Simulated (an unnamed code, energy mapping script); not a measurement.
**MnHO2 monolayer: J from the energies of magnetic orders**

Wanted: the magnetic order of MnHO2 monolayer, its couplings and an estimate of its ordering temperature, by r²SCAN.

Method: r²SCAN; plane waves, collinear spin, no spin–orbit coupling, in the unnamed code.

In doubt: warnings of the run leave room for a lower electronic state (steps 2, 4), so energies may not be the lowest and differences between runs may mislead.

### 1. The starting structure

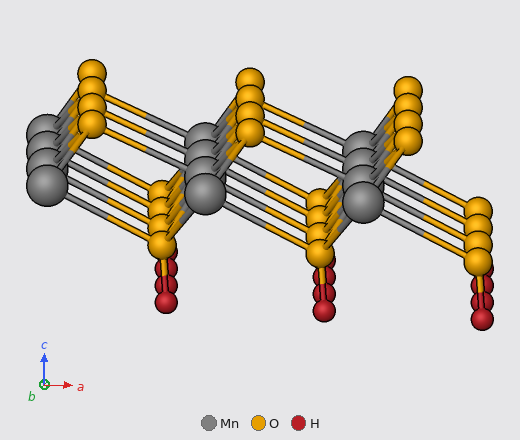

The starting structure, seen nearly edge on (manganese grey, oxygen orange, hydrogen red). 3×4×1 cells are drawn.

The cell holds 4 atoms: 1 Mn, 2 O and 1 H. Cell: a = 3.177 Å, b = 2.888 Å, c = 18.055 Å, α = 90.0°, β = 90.0°, γ = 117.0°. It derives from MnHO2. one layer cut from the bulk crystal, unrelaxed, 15 A of vacuum. Vacuum lies along c.

The cell comes from a database of computed structures, and need not be the one that the compound takes in experiment.

The meta-GGA has less self-interaction than a GGA and tends to give larger moments than a GGA does.

### 2. Order 1: parallel, cell A of 8 atoms

The parallel order is the zero of energy for this cell and mesh.

input.yaml reads:

```yaml
crystal:
  lattice:
    - [3.17684992, 5.8e-08, 0.0]
    - [-2.62564784, 5.145010082, 0.0]
    - [0.0, 0.0, 18.054585]
  atoms:
    - { symbol: Mn, position: [0.053683, 0.0134205, 0.531876], spin: 4.5 }
    - { symbol: Mn, position: [0.053683, 0.5134205, 0.531876], spin: 4.5 }
    - { symbol: O, position: [0.779624, 0.19490575, 0.472568] }
    - { symbol: O, position: [0.779624, 0.69490575, 0.472568] }
    - { symbol: O, position: [0.336483, 0.3341205, 0.584593] }
    - { symbol: O, position: [0.336483, 0.8341205, 0.584593] }
    - { symbol: H, position: [0.806098, 0.20152425, 0.415407] }
    - { symbol: H, position: [0.806098, 0.70152425, 0.415407] }
magnetization:
  spin_polarized: true
kpoints:
  mp_grid: { grid: [9, 5, 1] }
hamiltonian:
  xc: r2scan
scf:
  occupations: { method: fermi_dirac, width: 0.05 }
output:
  eigenvalues: true
```

The run is started by

```bash
dft run input.yaml --threads 4 --pin off --max-ram 8192MiB --backend cpu --events-out ev --progress --plain --runs-dir out
```

Numbers of over 12 decimals in the logs are rounded to 6 here.

The log of the run:

```text
Engine: dft, aarch64-unknown-linux-gnu
Pseudopotentials: kind: paw
Pseudopotential: Mn, paw, valence charge 15, recommended cutoff 500 eV (meta_gga), Mn.paw
Pseudopotential: O, paw, valence charge 6, recommended cutoff 500 eV (meta_gga), O.paw
Pseudopotential: H, paw, valence charge 1, recommended cutoff 500 eV (meta_gga), H.paw
Functional definition: r2SCAN
  parameter k0 = 0.174
  parameter k1 = 0.065
  parameter a1 = 4.9479
  exchange = r2scan_x(k0 = k0, k1 = k1, a1 = a1)
  correlation = r2scan_c
Crystal: 8 atoms, lattice volume = 295.101 Å³
Basis set: ecut = 500 eV, 7511 PW (Γ), exchange–correlation on 96×180×540 points (64 copies of the dense FFT grid, shifted against one another)
Bands: 41, of which v1, the nominal top of the filled ones, is band 28 counted from 1 (27 counted from 0)
Symmetry: 2 space group operations
Space group: Cm (ITA 8), of the structure as read, at distance tolerance 6.7e-5 Å
Magnetic group: BNS 8.32 (UNI 39), of the structure as read, at distance tolerance 6.7e-5 Å
k-points: 23 of 45 (time reversal used)
Non-local potential: Mn, projectors of the file, l = 0: 3, l = 1: 2, l = 2: 3, l = 3: 1
Non-local potential: O, projectors of the file, l = 0: 2, l = 1: 2, l = 2: 1
Non-local potential: H, projectors of the file, l = 0: 2, l = 1: 1
PAW form: soft (Blöchl's): semilocal exchange-correlation on the pseudo side does not see the compensation charge
PAW frozen core: Mn, regenerated for the run's functional (the file was generated under x = pbe(κ = 0.804, μ = 0.219515), c = pbe(β = 0.066725))
PAW frozen core: O, regenerated for the run's functional (the file was generated under x = pbe(κ = 0.804, μ = 0.219515), c = pbe(β = 0.066725))
PAW one-centre angular grid: Mn, 590 points (default); XC on 160 Gauss nodes
PAW one-centre angular grid: O, 302 points (default); XC on 160 Gauss nodes
PAW one-centre angular grid: H, 302 points (default); XC on 160 Gauss nodes
Initial density: superposition of atomic densities (neutral atoms: chi_scale 0, normalization atom)
Starting moments: Σ|m| = 9 μB on 2 of 8 sites
Initial wavefunctions: pseudopotential atomic-orbital guess
Functional: x = r2scan, c = r2scan; τ floored in thin density (d = 2e-4 eV/Å³)
SCF iter   1: F=—  HF=-10121.281085 eV  |F-HF|=—  |Δ(HF+E_count)|=         —  Δρ=5.16e-2 (↑5.16e-2 ↓4.20e-2)  dr2=2.76e1  dr2_τ=4.65e-1  dr2_m=7.13e-1  M=8.000 μB ∫|m|=8.251 μB  β_m=1.00  ethr=3.10e-3  ⟨swp⟩=8.1  Hψ=8760  notcnv=0  defer=15
Mixer restart at iter 1: flushing history
preconditioner: auto → Resta (q_TF=auto, 2.068 Å⁻¹)  ε∞=1.8  [insulator: Δε(μ)=0.623 eV  Ē_g=14.907 eV  σ=0.050 eV  W_gap=0.99  n_scr=34 (ndim 8)  ℏωp=13.7 eV  f_vac=0.686  D(μ)=0.01/eV (n_scr^D=0)  ε∞_Penn≈1.8  vacuum switching on, ρ_ref=1.6e-2 e/Å³]
spin=Collinear: Resta preconditioning applied to the charge; magnetization (m = ρ↑ − ρ↓) channel mixes plain (no charge-response kernel on spin).
SCF iter   2: F=—  HF=-10114.384127 eV  |F-HF|=—  |Δ(HF+E_count)|=    6.90e0  Δρ=1.82e-2 (↑1.82e-2 ↓1.50e-2)  dr2=2.69e0  dr2_τ=1.26e-1  dr2_m=7.73e-2  M=8.000 μB ∫|m|=8.343 μB  β_m=1.00  ethr=3.10e-3  ⟨swp⟩=3.9  Hψ=4832  notcnv=0  defer=184  κ⁻¹=1.0e0(r=1)
SCF iter   3: F=—  HF=-10114.536728 eV  |F-HF|=—  |Δ(HF+E_count)|=   1.53e-1  Δρ=1.14e-2 (↑1.04e-2 ↓1.14e-2)  dr2=7.51e-1  dr2_τ=1.80e-2  dr2_m=5.28e-3  M=8.000 μB ∫|m|=8.342 μB  β_m=1.00  ethr=3.10e-3  ⟨swp⟩=3.2  Hψ=3602  notcnv=0  defer=173  κ⁻¹=4.1e-2(r=2)
SCF iter   4: F=—  HF=-10114.888322 eV  |F-HF|=—  |Δ(HF+E_count)|=   3.52e-1  Δρ=6.42e-3 (↑6.14e-3 ↓6.42e-3)  dr2=1.93e-1  dr2_τ=4.96e-3  dr2_m=3.33e-3  M=8.000 μB ∫|m|=8.303 μB  β_m=1.00  ethr=1.34e-3  ⟨swp⟩=3.6  Hψ=3085  notcnv=0  defer=173  κ⁻¹=4.5e-3(r=3)
SCF iter   5: F=—  HF=-10115.081896 eV  |F-HF|=—  |Δ(HF+E_count)|=         —  Δρ=2.37e-3 (↑1.94e-3 ↓2.37e-3)  dr2=2.78e-2  dr2_τ=7.47e-4  dr2_m=1.28e-3  M=8.000 μB ∫|m|=8.240 μB  β_m=1.00  ethr=3.45e-4  ⟨swp⟩=4.1  Hψ=3662  notcnv=0  defer=173  κ⁻¹=4.5e-3(r=3)
SCF iter   6: F=—  HF=-10115.104374 eV  |F-HF|=—  |Δ(HF+E_count)|=   2.25e-2  Δρ=8.85e-4 (↑8.27e-4 ↓8.85e-4)  dr2=5.72e-3  dr2_τ=1.25e-4  dr2_m=1.80e-4  M=8.000 μB ∫|m|=8.222 μB  β_m=1.00  ethr=4.97e-5  ⟨swp⟩=2.8  Hψ=2865  notcnv=0  defer=172  κ⁻¹=2.6e-4(r=4)
SCF iter   7: F=—  HF=-10115.117500 eV  |F-HF|=—  |Δ(HF+E_count)|=   1.31e-2  Δρ=4.22e-4 (↑4.08e-4 ↓4.22e-4)  dr2=1.56e-3  dr2_τ=2.73e-5  dr2_m=1.72e-5  M=8.000 μB ∫|m|=8.213 μB  β_m=1.00  ethr=1.02e-5  ⟨swp⟩=2.7  Hψ=3366  notcnv=0  defer=175  κ⁻¹=3.0e-5(r=5)
SCF iter   8: F=—  HF=-10115.121052 eV  |F-HF|=—  |Δ(HF+E_count)|=   3.55e-3  Δρ=2.83e-4 (↑2.83e-4 ↓2.50e-4)  dr2=4.04e-4  dr2_τ=1.01e-5  dr2_m=1.07e-5  M=8.000 μB ∫|m|=8.207 μB  β_m=1.00  ethr=2.79e-6  ⟨swp⟩=2.2  Hψ=3344  notcnv=0  defer=175  κ⁻¹=8.5e-6(r=6)
SCF iter   9: F=—  HF=-10115.122369 eV  |F-HF|=—  |Δ(HF+E_count)|=   1.32e-3  Δρ=8.26e-5 (↑8.26e-5 ↓7.73e-5)  dr2=2.25e-5  dr2_τ=9.95e-7  dr2_m=5.98e-6  M=8.000 μB ∫|m|=8.202 μB  β_m=1.00  ethr=7.21e-7  ⟨swp⟩=2.0  Hψ=3593  notcnv=0  defer=175  κ⁻¹=5.5e-7(r=7)
SCF iter  10: F=—  HF=-10115.122459 eV  |F-HF|=—  |Δ(HF+E_count)|=   9.09e-5  Δρ=4.50e-5 (↑4.50e-5 ↓3.10e-5)  dr2=9.54e-6  dr2_τ=2.19e-7  dr2_m=4.99e-7  M=8.000 μB ∫|m|=8.200 μB  β_m=1.00  ethr=4.01e-8  ⟨swp⟩=2.2  Hψ=3149  notcnv=0  defer=175  κ⁻¹=1.9e-7(r=8)
SCF iter  11: F=—  HF=-10115.122490 eV  |F-HF|=—  |Δ(HF+E_count)|=   3.04e-5  Δρ=1.85e-5 (↑1.85e-5 ↓1.64e-5)  dr2=1.49e-6  dr2_τ=4.03e-8  dr2_m=6.26e-8  M=8.000 μB ∫|m|=8.200 μB  β_m=1.00  ethr=1.70e-8  ⟨swp⟩=2.0  Hψ=3108  notcnv=0  defer=175  κ⁻¹=6.1e-7(r=8)
SCF iter  12: F=—  HF=-10115.122502 eV  |F-HF|=—  |Δ(HF+E_count)|=   1.21e-5  Δρ=4.54e-6 (↑4.54e-6 ↓4.45e-6)  dr2=1.13e-7  dr2_τ=3.02e-9  dr2_m=5.67e-9  M=8.000 μB ∫|m|=8.199 μB  β_m=1.00  ethr=2.66e-9  ⟨swp⟩=2.0  Hψ=3181  notcnv=0  defer=175  κ⁻¹=3.5e-7(r=8)
SCF iter  13: F=—  HF=-10115.122503 eV  |F-HF|=—  |Δ(HF+E_count)|=   1.18e-6  Δρ=2.58e-6 (↑2.34e-6 ↓2.58e-6)  dr2=3.03e-8  dr2_τ=1.00e-9  dr2_m=1.67e-9  M=8.000 μB ∫|m|=8.199 μB  β_m=1.00  ethr=1.79e-10  ⟨swp⟩=14.6  Hψ=10372  notcnv=0  κ⁻¹=2.7e-6(r=8)
SCF iter  14: F=-10115.122503 eV  HF=-10115.122503 eV  |F-HF|=7.35e-8  |Δ(HF+E_count)|=   1.87e-7  Δρ=1.66e-6 (↑1.48e-6 ↓1.66e-6)  dr2=1.07e-8  dr2_τ=3.88e-10  dr2_m=1.28e-9  M=8.000 μB ∫|m|=8.199 μB  ethr=5.42e-11  ⟨swp⟩=5.5  Hψ=6128  notcnv=0
SCF 1 converged in 14 iterations: F = -10115.122503 eV  dr2 = 1.07e-8
  greatest PAW one-centre occupation: 1.003 electrons in one spin orbital (limit 2), on the Mn atom at site 1 (counted from 0), in its partial waves of l = 1
WARN: an SCF from antiferromagnetic starting moments (-4.50, 4.50, 0.00, 0.00, 0.00, 0.00, 0.00, 0.00 Bohr magnetons, atom by atom) was not made, by what the run has read of turns of its moments that order reads lower: the deck asks for what bars it, or types moments that do (magnetization.spin_polarized, in the input reference, names some of the keys), or the run goes by scf.lower_state_search: light, the default, which as a rule tries one only behind a close that has lost an order of both signs, or on which an open d or half-filled 4f shell of a PAW file has lost a moment that was set nearer to Hund's than to what is left; [rest of the remark cut]
this state was not tested for a lower state beside it, because the mixer in use, unlike msr1, does not test its closes by its own steps (another_mixer; see scf.mixing.algorithm and scf.lower_state_search)
SCF converged after 14 iterations
Magnetization: 8.0000 μB (32.0000 up, 24.0000 down)
Absolute magnetization: 8.2138 μB (∫|ρ↑−ρ↓|, with the PAW one-centre terms)
Spin contamination: 0.1030 ħ² per cell (⟨S²⟩ above its minimum at these occupations)
Per-site moments (μB) at R_I (Å): [(3.266341, 0.786090), (3.266341, 0.786090), (0.026794, 0.426828), (0.026794, 0.426828), (0.076165, 0.786090), (0.076165, 0.786090), (0.00621603, 0.426828), (0.00621603, 0.426828)]
Free energy (F): -10115.122503 eV
Harris-Foulkes:  -10115.122503 eV  (|F-HF|=7.35e-8)
Internal energy: -10115.121610 eV  (E = F + TS)
E sigma→0 (E₀):  -10115.122057 eV
Entropy (-TS):   -0.000893 eV (-0.112 meV/atom)
Fermi energy:    -0.684143 eV
--- Per-component energies (eV) ---
  E_band       = -1307.971438
  E_kinetic    = 1323.988314
  E_local      = -42000.674289  (includes V_loc(G=0)·N_el)
  E_nonlocal   = 688.566613
  E_hartree    = 20085.934885
  E_xc         = -525.374766
  E_vxc        = -764.172903  (∫ρ·V_xc dr)
  E_paw        = -3263.818805  (= ΣΔE_a)
  E_vpaw       = -778.937853  (= ΣTr[D̂ρ^β])
  E_aug_tail   = 0.003172  (compensation charges beyond the density's cutoff)
  E_vtau       = 51.392505  (kinetic-family band-sum trace: ∫τ·v_τ [+ j·A + Jᵃ·Aᵃ] dr)
  E_ewald      = 13576.947116
  E_core_change = -0.693850  (= ΣΔE_core)
  E_smearing   = -0.000893  (= −TS)
  E_closure    = -0.000000  (closes the sum)
  Σ components = -10115.122503   (vs F -10115.122503, Δ=0.00e0)
--- Band table (eV; the first three rows and the last of 46) ---
  k-point 0 ↑: bands = [... 24 lower, -4.1842, -4.0437, -4.0126, -3.9165, -2.9607, -2.5666, -1.3890, -0.8223, ... 9 higher]
  k-point 1 ↑: bands = [... 24 lower, -3.9516, -3.8634, -3.7414, -3.6964, -2.9668, -2.4852, -1.4037, -0.9170, ... 9 higher]
  k-point 2 ↑: bands = [... 24 lower, -3.8146, -3.7039, -3.4351, -3.4200, -2.7729, -2.4809, -1.3924, -1.2057, ... 9 higher]
  k-point 22 ↓: bands = [... 24 lower, 0.8883, 0.9078, 1.3370, 1.5138, 1.6838, 1.7038, 1.9388, 2.3175, ... 9 higher]
```

Wall time 54 s (4 threads of Arm Neoverse V1, shared host); peak memory 1.4 GiB; 3.5 min of CPU time.

Spin moment in the sphere by atom:

```csv
atom,spin moment in the sphere (μB)
Mn1,3.27
Mn2,3.27
O3,0.03
O4,0.03
O5,0.08
O6,0.08
H7,0.01
H8,0.01
```

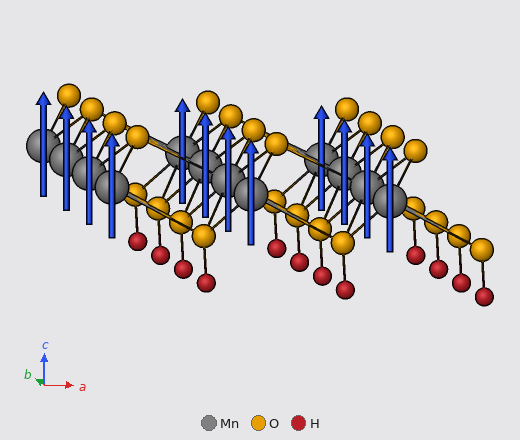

Spin moment in the sphere as arrows, the longest 3.27 μB. Up and down stand for the sign. Arrows give size and sign along the axis of quantisation, drawn up and down the page. 3×2×1 cells are drawn.

The run ends ferromagnetic.

### 3. Compensated +− start in cell A (8 atoms)

This order reverses 2 of the 2 neighbours at 2.89 Å, 2 of the 4 neighbours at 3.18 Å and 2 of the 4 neighbours at 5.17 Å, counted for an average magnetic atom.

input.yaml, as its differences from that of step 2:

```diff
@@ -7,3 +7,3 @@
     - { symbol: Mn, position: [0.053683, 0.0134205, 0.531876], spin: 4.5 }
-    - { symbol: Mn, position: [0.053683, 0.5134205, 0.531876], spin: 4.5 }
+    - { symbol: Mn, position: [0.053683, 0.5134205, 0.531876], spin: -4.5 }
     - { symbol: O, position: [0.779624, 0.19490575, 0.472568] }
```

The log of the run:

```text
[...]
Crystal: 8 atoms, lattice volume = 295.101 Å³
Basis set: ecut = 500 eV, 7511 PW (Γ), exchange–correlation on 96×180×540 points (64 copies of the dense FFT grid, shifted against one another)
Bands: 41, of which v1, the nominal top of the filled ones, is band 28 counted from 1 (27 counted from 0)
Symmetry: 1 space group operations
[...]
k-points: 23 of 45 (time reversal used)
[...]
Starting moments: Σ|m| = 9 μB on 2 of 8 sites
Starting magnetic order: antiferromagnet; a translation exchanges its spin sublattices: spin-degenerate at every k-point
[...]
the translation (0, 0.5, 0) carries every atom to within crystal.symmetry.tolerance of an atom of its element with the starting moment reversed, but both spin channels are solved: the dense FFT box has an odd point count along it
SCF iter   1: F=—  HF=-10121.304420 eV  |F-HF|=—  |Δ(HF+E_count)|=         —  Δρ=4.74e-2 (↑4.74e-2 ↓4.74e-2)  dr2=2.78e1  dr2_τ=4.66e-1  dr2_m=7.65e-1  M=0.000 μB ∫|m|=8.187 μB  β_m=0.30  ethr=3.10e-3  ⟨swp⟩=6.8  Hψ=8391  notcnv=0  defer=119
[...]
SCF iter  15: F=-10115.192891 eV  HF=-10115.192891 eV  |F-HF|=4.81e-9  |Δ(HF+E_count)|=   4.28e-8  Δρ=1.74e-6 (↑1.74e-6 ↓1.74e-6)  dr2=1.63e-8  dr2_τ=2.61e-10  dr2_m=3.48e-9  M=0.000 μB ∫|m|=7.923 μB  ethr=2.88e-11  ⟨swp⟩=14.9  Hψ=10649  notcnv=0
SCF 1 converged in 15 iterations: F = -10115.192891 eV  dr2 = 1.63e-8
[...]
SCF converged after 15 iterations
Magnetization: 0.0000 μB (28.0000 up, 28.0000 down)
Absolute magnetization: 7.9380 μB (∫|ρ↑−ρ↓|, with the PAW one-centre terms)
[...]
Per-site moments (μB) at R_I (Å): [(3.204197, 0.786090), (-3.204197, 0.786090), (0.016361, 0.426828), (-0.016361, 0.426828), (-0.065396, 0.786090), (0.065396, 0.786090), (0.0014034, 0.426828), (-0.0014034, 0.426828)]
Free energy (F): -10115.192891 eV
[...]
Internal energy: -10115.192861 eV  (E = F + TS)
E sigma→0 (E₀):  -10115.192876 eV
Entropy (-TS):   -0.000031 eV (-0.004 meV/atom)
Fermi energy:    -0.837591 eV
[...]
--- Band table (eV; the first three rows and the last of 46) ---
  k-point 0 ↑: bands = [... 24 lower, -3.4203, -2.9992, -2.8817, -1.3024, -0.4696, 0.4964, 1.0770, 1.4270, ... 9 higher]
  k-point 1 ↑: bands = [... 24 lower, -3.3437, -2.9169, -2.7430, -1.2891, -0.2740, 0.3350, 1.0769, 1.5125, ... 9 higher]
  k-point 2 ↑: bands = [... 24 lower, -3.3105, -2.8022, -2.5188, -1.3240, -0.1037, 0.4377, 1.0469, 1.3789, ... 9 higher]
  k-point 22 ↓: bands = [... 24 lower, -3.5172, -2.9154, -2.6745, -1.7733, 0.2972, 1.2475, 1.5188, 1.6408, ... 9 higher]
```

The job ended after 58 s (4 threads; peak memory 1.4 GiB).

Spin moment in the sphere by atom:

```
atom  spin moment in the sphere (μB)
 Mn1                            3.20
 Mn2                           -3.20
  O3                            0.02
  O4                           -0.02
  O5                           -0.07
  O6                            0.07
  H7                            0.00
  H8                            0.00
```

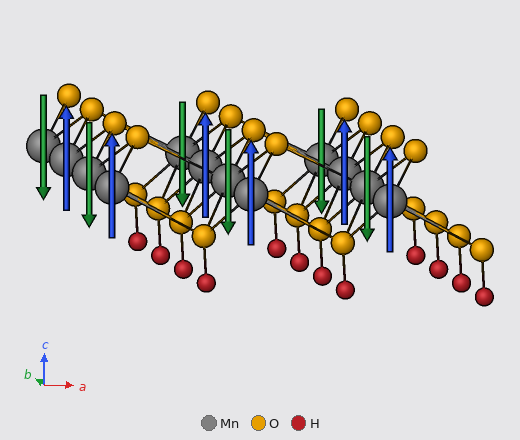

Spin moment in the sphere as arrows, the longest 3.20 μB. Up and down stand for the sign. Arrows give size and sign along the axis of quantisation, drawn up and down the page. The two directions have two colours. 3×2×1 cells are drawn.

The run ends antiferromagnetic, 35.41 meV a magnetic atom below the parallel order of its cell.

### 4. Parallel start in cell B (8 atoms)

A new cell needs its own zero of energy.

This run holds the same structure in another cell (a 3.177 → 6.354 Å, b 5.776 → 2.888 Å).

input.yaml reads:

```yaml
crystal:
  lattice:
    - [6.35369984, 1.16e-07, 0.0]
    - [-1.31282392, 2.572505041, 0.0]
    - [0.0, 0.0, 18.054585]
  atoms:
    - { symbol: Mn, position: [0.0268415, 0.026841, 0.531876], spin: 4.5 }
    - { symbol: Mn, position: [0.5268415, 0.026841, 0.531876], spin: 4.5 }
    - { symbol: O, position: [0.389812, 0.3898115, 0.472568] }
    - { symbol: O, position: [0.889812, 0.3898115, 0.472568] }
    - { symbol: O, position: [0.1682415, 0.668241, 0.584593] }
    - { symbol: O, position: [0.6682415, 0.668241, 0.584593] }
    - { symbol: H, position: [0.403049, 0.4030485, 0.415407] }
    - { symbol: H, position: [0.903049, 0.4030485, 0.415407] }
magnetization:
  spin_polarized: true
kpoints:
  mp_grid: { grid: [5, 10, 1] }
hamiltonian:
  xc: r2scan
scf:
  occupations: { method: fermi_dirac, width: 0.05 }
output:
  eigenvalues: true
```

The log of the run:

```text
[...]
Crystal: 8 atoms, lattice volume = 295.101 Å³
Basis set: ecut = 500 eV, 7531 PW (Γ), exchange–correlation on 192×96×540 points (64 copies of the dense FFT grid, shifted against one another)
Bands: 41, of which v1, the nominal top of the filled ones, is band 28 counted from 1 (27 counted from 0)
Symmetry: 4 space group operations
[...]
k-point 0 ↑: bands = [... 24 lower, -4.1831, -3.9154, -3.8538, -3.5101, -3.1501, -2.5655, -1.7792, -0.8212, ... 9 higher]
  k-point 1 ↑: bands = [... 24 lower, -3.9505, -3.8225, -3.6953, -3.4613, -3.0515, -2.4841, -1.7800, -0.9159, ... 9 higher]
  k-point 2 ↑: bands = [... 24 lower, -3.8134, -3.7978, -3.4217, -3.4189, -2.9194, -2.4798, -1.7593, -1.2046, ... 9 higher]
  k-point 17 ↓: bands = [... 24 lower, 0.8346, 0.9522, 1.2225, 1.2280, 1.6454, 1.7859, 1.8843, 2.4751, ... 9 higher]
[key lines of the parts left out:]
SCF converged after 14 iterations
Magnetization: 8.0000 μB (32.0000 up, 24.0000 down)
Free energy (F): -10115.122460 eV
Fermi energy:    -0.682372 eV
```

Elapsed: 53 s, on 4 threads; peak memory 1.3 GiB; 3.3 min of CPU time.

The run ends ferromagnetic. For each magnetic atom its energy differs from the parallel run of the first cell by 0.02 meV, an error that one common reference would have brought in.

### 5. Run 4 (compensated +−; cell B, 8 atoms)

This order reverses 0 of the 2 neighbours at 2.89 Å, 4 of the 4 neighbours at 3.18 Å and 4 of the 4 neighbours at 5.17 Å, counted for an average magnetic atom.

input.yaml, as its differences from that of step 4:

```diff
@@ -7,3 +7,3 @@
     - { symbol: Mn, position: [0.0268415, 0.026841, 0.531876], spin: 4.5 }
-    - { symbol: Mn, position: [0.5268415, 0.026841, 0.531876], spin: 4.5 }
+    - { symbol: Mn, position: [0.5268415, 0.026841, 0.531876], spin: -4.5 }
     - { symbol: O, position: [0.389812, 0.3898115, 0.472568] }
```

The log of the run:

```text
[...]
Crystal: 8 atoms, lattice volume = 295.101 Å³
Basis set: ecut = 500 eV, 7531 PW (Γ), exchange–correlation on 192×96×540 points (64 copies of the dense FFT grid, shifted against one another)
Bands: 41, of which v1, the nominal top of the filled ones, is band 28 counted from 1 (27 counted from 0)
Symmetry: 2 space group operations
[...]
k-point 0 ↑: bands = [... 24 lower, -3.6566, -3.5266, -2.5216, -1.3035, -0.4298, 0.8185, 0.9491, 1.6095, ... 9 higher]
  k-point 1 ↑: bands = [... 24 lower, -3.5776, -3.2895, -2.4703, -1.3851, -0.2347, 0.6200, 1.1048, 1.5005, ... 9 higher]
  k-point 2 ↑: bands = [... 24 lower, -3.4268, -3.1088, -2.4057, -1.5715, 0.0461, 0.4938, 1.2846, 1.4295, ... 9 higher]
  k-point 17 ↓: bands = [... 24 lower, -3.6407, -3.2861, -2.3217, -1.7465, 0.0335, 1.0689, 1.4281, 1.7046, ... 9 higher]
[key lines of the parts left out:]
SCF converged after 15 iterations
Magnetization: 0.0000 μB (28.0000 up, 28.0000 down)
Free energy (F): -10115.168222 eV
Fermi energy:    -0.851546 eV
```

Wall time 35 s (4 threads); peak memory 1.3 GiB.

The run ends antiferromagnetic, 23.10 meV a magnetic atom below the parallel order of its cell.

(Part 1 of 2 ends here.)

[Logs and program files are shortened in this print: banners, set-up blocks, solver, clock and traceback lines can be left out without a mark of their own.]

[Logs are printed without paths, hosts, clocks, repeated set-up lines and the standing remarks that a program may print on its own settings, such as how far it seeks lower states.]

[Hosts, paths, dates, database ids (printed as entryN), source tags and the programs' standing remarks are cut or masked in the printed files.]

[Where a cell is said to come from a database of computed structures, the database is the Materials Project.]
